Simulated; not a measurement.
# W_C in C (Fd-3m), charge −1, part 2 of 2

Aim: the structure, spin and electronic states of W_C in C (Fd-3m) with charge −1. The model is a cell of 128 host atoms with 1 C taken out and 1 W put in.

Plane-wave PAW DFT, PBEsol; relaxation and single points of a defect supercell at fixed charge in a uniform background.

So far: Set-up; Relaxing the atoms, PBEsol.

### 3. Single point on the relaxed structure

Level of this step: plane-wave PAW DFT, PBEsol; single point of a charged defect supercell on the structure relaxed with PBEsol; PAW set soft_1.

Defect states can disperse in a cell of this size, so the energy is taken again at a 2×2×2 shifted mesh, on the relaxed structure. This run also reports how far each state near the gap is spread, and the spin density at the nuclei.

The sampling is now a 2×2×2 shifted mesh.

File qm1_M1.point/input.yaml:

```yaml
crystal:
  checkpoint: "../qm1_M1.relax.run"
  host: checkpoint
total_charge: -1
basis:
  ecutwfc: 420
  xc_grid: 2
hamiltonian:
  xc: pbesol
  pseudopotentials: { kind: paw, paw: { folder: soft_1 }, xc_functional: pbe }
kpoints:
  mp_grid: { grid: [2, 2, 2], shift: [0.5, 0.5, 0.5] }
magnetization:
  spin_polarized: true
  initial_magnetization: 1
  spin_locking: { lock_magnetization: hard }
scf:
  occupations: { method: fermi_dirac, width: 0.01 }
  max_iter: 100
output:
  forces: true
  eigenvalues: true
  charged_corrections:
    epsilon: 5.87
    static_epsilon: 5.87
    defect_position: [0.5, 0.5, 0.5]
  eigenstates: { localisation: true }
  populations: true
  efg: {}
checkpoint:
  read: "../qm1_M1.relax.run"
  write: "../qm1_M1.point.run"
  compress: false
  write_wavefunctions: false
  write_every: 100000
```

On the command line:

```sh
dft run input.yaml --threads 4 --pin off --max-ram 7536MiB --backend cpu --events-out ev --progress --plain --runs-dir out
```

Numbers of over 12 decimals in the logs are rounded to 6 here.

The log of the run:

```text
[...]
crystal.checkpoint: the structure is that of <dir>, a `relax` run, at its step 9: its result, under pbesol at a charge of -1 e; 128 atoms read, 0 with a starting moment; crystal.structure_sha256 for this input is
W: output.efg is read without spin–orbit coupling, which moves field gradients at and beside such atoms by some per cent and up to a factor of two; PAW files take it under magnetization.noncollinear and magnetization.spin_orbit
[...]
Crystal: 128 atoms, lattice volume = 718.100 Å³
Basis set: ecut = 420 eV, 14163 PW (Γ), exchange–correlation on 144×144×144 points (8 copies of the dense FFT grid, shifted against one another)
Bands: 390, of which v1, the nominal top of the filled ones, is band 262 counted from 1 (261 counted from 0)
Symmetry: 1 space group operations
[...]
k-points: 4 of 8 (time reversal used)
[...]
Stability of the state it starts from, as read at its close in the collinear treatment: not read negative (Ritz values of 1 − χ₀K, real part plus size of imaginary part, from 0.69 to 1.6, by its mixing steps under no symmetry); [...]
Starting moments: Σ|m| = 1 μB on 128 of 128 sites; this step starts from the density that it was given
[...]
iter 1 solved again at ethr=1.76e-5 eV; its pass at ethr=3.10e-3 eV (dr2=9.23e-2 eV) is discarded
[...]
SCF iter   8: F=-41553.527496 eV  HF=-41553.527496 eV  |F-HF|=3.36e-9  |Δ(HF+E_count)|=   1.04e-8  Δρ=5.76e-7 (↑5.30e-7 ↓5.76e-7)  dr2=7.73e-9  dr2_m=1.20e-10  M=1.000 μB ∫|m|=1.106 μB  ethr=1.91e-11  ⟨swp⟩=10.5  Hψ=13571  notcnv=0
SCF 1 converged in 8 iterations: F = -41553.527496 eV  dr2 = 7.73e-9
[...]
SCF converged after 8 iterations
[...]
Magnetization: 1.0000 μB (262.0000 up, 261.0000 down)
Absolute magnetization: 1.1064 μB (∫|ρ↑−ρ↓|, with the PAW one-centre terms)
[...]
Per-site moments (μB) at R_I (Å): [(-1.707089155269649e-5, 0.634473), (-5.3355190687803506e-5, 0.634021), (-8.552995893834481e-5, 0.634026), [... 125 left out ...]
Free energy (F): -41553.527496 eV
[...]
Internal energy: -41553.525418 eV  (E = F + TS)
E sigma→0 (E₀):  -41553.526457 eV
Entropy (-TS):   -0.002078 eV (-0.016 meV/atom)
Fermi energy:    17.231382 (↑ 17.563181, ↓ 17.231382) eV
[...]
--- Forces (eV/Å), atoms counted from 1 ---
  atom   1  C      0.03108205     0.03168808     0.03117725
  atom   2  C     -0.03257873    -0.02492045    -0.03227401
  [... 51 atoms left out ...]
  atom  54  C     -0.11289996    -0.05861635     0.11728061
  atom  55  C      0.31723181    -0.14593926    -0.20093443
  [... 21 atoms left out ...]
  atom  77  C     -0.09889403     0.16850603    -0.09844684
  atom  78  C     -0.01108827    -0.21608371    -0.01418229
  atom  79  C     -0.06078663     0.12266766    -0.03354060
  [... 4 atoms left out ...]
  atom  84  C      0.11594858    -0.06267543    -0.11210692
  atom  85  W      0.01719060     0.23176431     0.02127153
  atom  86  C     -0.10906847    -0.05192201    -0.10858891
  [... 6 atoms left out ...]
  atom  93  C      0.19107258     0.04429781     0.18958015
  [... 21 atoms left out ...]
  atom 115  C     -0.20093879    -0.14420613     0.31636307
  [... 13 atoms left out ...]
  max |Σ_I F_I| component: 3.81e-5 eV/Å
--- PAW observables at the nuclei: V_zz in 10²¹ V/m², potentials from the cell's mean, atoms counted from 1 ---
  [... 106 lines on atoms farther from the defect left out ...]
  atom  54  C  V_zz =    -4.718529   η = 0.0133   by run symmetry: allowed
            electrostatic potential = -421.904824 V   contact ρ = 859.908411 e/Å³   contact ρ_s (e/Å³): all electrons -0.060418, valence -0.071493
  atom  55  C  V_zz =    -0.722178   η = 0.0713   by run symmetry: allowed
[...]
atom  77  C  V_zz =    -0.719056   η = 0.0527   by run symmetry: allowed
[...]
atom  78  C  V_zz =    -4.653171   η = 0.0201   by run symmetry: allowed
[...]
atom  79  C  V_zz =    -0.800721   η = 0.1456   by run symmetry: allowed
[...]
atom  84  C  V_zz =    -4.716484   η = 0.0129   by run symmetry: allowed
[...]
atom  85  W  V_zz =    +4.916202   η = 0.0060   by run symmetry: allowed
[...]
atom  86  C  V_zz =    -4.684247   η = 0.0161   by run symmetry: allowed
[...]
atom  93  C  V_zz =    -0.735662   η = 0.0417   by run symmetry: allowed
[...]
atom 115  C  V_zz =    -0.722389   η = 0.0714   by run symmetry: allowed
[...]
--- Charged-cell corrections in eV (Makov–Payne, q = -1.000 e, ε = 5.870) ---
[...]
E_corr1          = +0.395605  (monopole, q²α_M/2εL)
[...]
--- Band table (eV; the first three rows and the last of 8) ---
[...]
[... further k-points left out ...]
--- Löwdin populations: 128 sites ---
  site symbol       q [e]    m [muB]
     0      C      3.9923    -0.0000
     1      C      3.9927    -0.0001
  [... 51 atoms left out ...]
    53      C      4.1388    -0.0134
    54      C      3.9977     0.0174
  [... 21 atoms left out ...]
    76      C      3.9972     0.0183
    77      C      4.1407    -0.0141
    78      C      4.0010     0.0128
  [... 4 atoms left out ...]
    83      C      4.1388    -0.0134
    84      W     13.5366     0.8422
    85      C      4.1392    -0.0139
  [... 6 atoms left out ...]
    92      C      3.9980     0.0177
  [... 21 atoms left out ...]
   114      C      3.9976     0.0174
  [... 13 atoms left out ...]
  spilling = 0.003404 (of n_electrons = 523.000000)
```

Wall time 3.7 min (4 threads of Arm Neoverse V2, shared host); peak memory 5.6 GiB.

The column dr2 measures how far the density is from self-consistency, as an energy; F and HF (Harris–Foulkes) agree once it is small.

Under PBEsol at a 2×2×2 shifted mesh the largest force component on this structure is 0.32 eV/Å, so it isn't at rest in these settings.

From eigenstates.tsv, first k-point; energies on the run's zero. The participation number counts the atoms that a state is spread over, of 128; bands count from 0.

```
spin  band  energy (eV)  occupation  participation  largest share on  share
down   256       13.323        1.00           46.8               C78   0.10
down   257       13.736        1.00           10.9               C86   0.24
down   258       13.858        1.00           23.1               W85   0.13
down   259       13.873        1.00           24.0               W85   0.14
down   260       17.109        1.00            4.6               W85   0.46
down   261       17.178        0.99            4.6               W85   0.45
down   262       18.344        0.00          111.3               W85   0.02
down   263       18.355        0.00          112.6               W85   0.02
down   264       18.401        0.00          107.4               W85   0.02
down   265       18.441        0.00          122.0               C10   0.01
down   266       18.449        0.00          108.7               W85   0.02
  up   256       13.290        1.00           38.2               C78   0.11
  up   257       13.664        1.00           11.4               C86   0.23
  up   258       13.802        1.00           29.1               W85   0.12
  up   259       13.813        1.00           29.7               W85   0.12
  up   260       16.581        1.00            3.9               W85   0.50
  up   261       16.678        1.00            4.0               W85   0.49
  up   262       18.328        0.00          110.7               W85   0.02
  up   263       18.340        0.00          111.7               W85   0.02
  up   264       18.385        0.00          100.2               W85   0.03
  up   265       18.430        0.00          116.5               W85   0.01
  up   266       18.436        0.00          120.5               C10   0.01
```

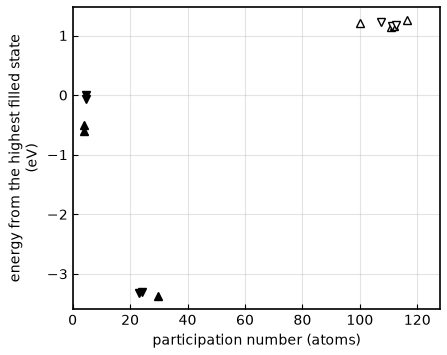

States next to the filling edge at the first k-point: energy against spread. Filled marks are occupied, open marks empty; triangles up and down are the spins.

Löwdin populations of the atoms near the centre, and their excess over far atoms of the same element, which can also hold differences between inequivalent host sites (the log counts sites from 0):

```
atom  distance from the centre (Å)  electrons  excess
 W85                          0.01     13.537       -
 C78                          1.84      4.141   0.148
 C86                          1.86      4.139   0.146
 C54                          1.86      4.139   0.146
 C84                          1.86      4.139   0.146
 C55                          2.56      3.998   0.005
C115                          2.56      3.998   0.005
 C77                          2.56      3.997   0.004
```

The largest moments in the atoms' spheres: W85 0.29, C77 0.01, C93 0.01, C55 0.01, C115 0.01, C61 0.01 μB.

Isotropic hyperfine couplings from the contact spin densities (Fermi contact term with core polarisation, no dipolar part), the largest:

```
atom  isotope  distance from the centre (Å)  contact spin density (e/Å³)  A (MHz)
 W85     183W                          0.01                        -1.66    -46.5
 C93      13C                          2.56                        0.215     35.8
 C77      13C                          2.56                        0.213     35.6
C115      13C                          2.56                        0.193     32.1
 C55      13C                          2.56                        0.193     32.1
 C87      13C                          2.58                        0.130     21.7
C117      13C                          2.58                        0.130     21.6
 C83      13C                          2.59                        0.129     21.6
 C53      13C                          2.59                        0.129     21.5
 C61      13C                          2.58                        0.116     19.4
```

From the caveats of place-levels on the PBEsol run of this state at a 2×2×2 shifted mesh, each cut to its opening words:

- charge −1 (1 μB): its alignment with the host at atomic sites is doubtful: the mean over the far sites moves by +0.0635 eV from their farther parts to their nearer, more than [...]

### 4. What came out

| Property | Result |
| --- | --- |
| charge | −1 |
| total moment | 1.00 μB, locked in the input |
| energy gained in the first finished relaxation of this state as set up | 21.42 eV, from the randomly displaced start |
| largest displacement from the ideal sites | 0.32 Å |
| neighbours of W85 | C 1.85, C 1.85, C 1.85, C 1.86, C 2.55, C 2.56, C 2.56, C 2.57, C 2.57, C 2.57, C 2.58, C 2.58, C 2.58, C 2.58 Å |
| correction by place-levels, image charge and alignment (PBEsol) | -0.03 eV |
| move of W85 off its site | 0.02 Å |
| states at the filling edge | filled in part |

At charge −1 the cell relaxes by 21.42 eV from its start (a figure that depends in part on that start) in its first finished relaxation; after the last one (PBEsol) atoms stand up to 0.32 Å from the ideal sites. place-levels (PBEsol) holds charge −1 at 1 μB, and puts (0/−1) at 3.37 eV above the valence top, with a gap of 4.02 eV. The energy fell by 21.423 eV from the randomly displaced start; against the sites as typed, C86 ends farthest off, by 0.32 Å, once the mean shift is taken out. Against a neutral run at the same places, place-levels reads the difference in charge as narrow (1.05 Å where it is widest against the cell, wide from 1.42 Å); the carrier so read can be that of either run. Under PBEsol at a 2×2×2 shifted mesh, some levels at the filling edge are filled in part, under a smearing of 0.01 eV. Keep in mind: PBEsol makes the gap too small and tends to spread out bound carriers; spin–orbit coupling, which can matter with heavy atoms, is left out; force components of up to 0.32 eV/Å remain in a run at the final settings.

[Logs are printed without paths, hosts, clocks, repeated set-up lines and the standing remarks that a program may print on its own settings, such as how far it seeks lower states.]

[Hosts, paths, dates, database ids (printed as entryN), source tags and the programs' standing remarks are cut or masked in the printed files.]

[A defect's name tells the site on which it was built; relaxed atoms can leave that site.]

[For some hosts the program warned that the k-mesh of the response run may be too coarse for force constants and the static dielectric constant; such warnings are not shown here.]
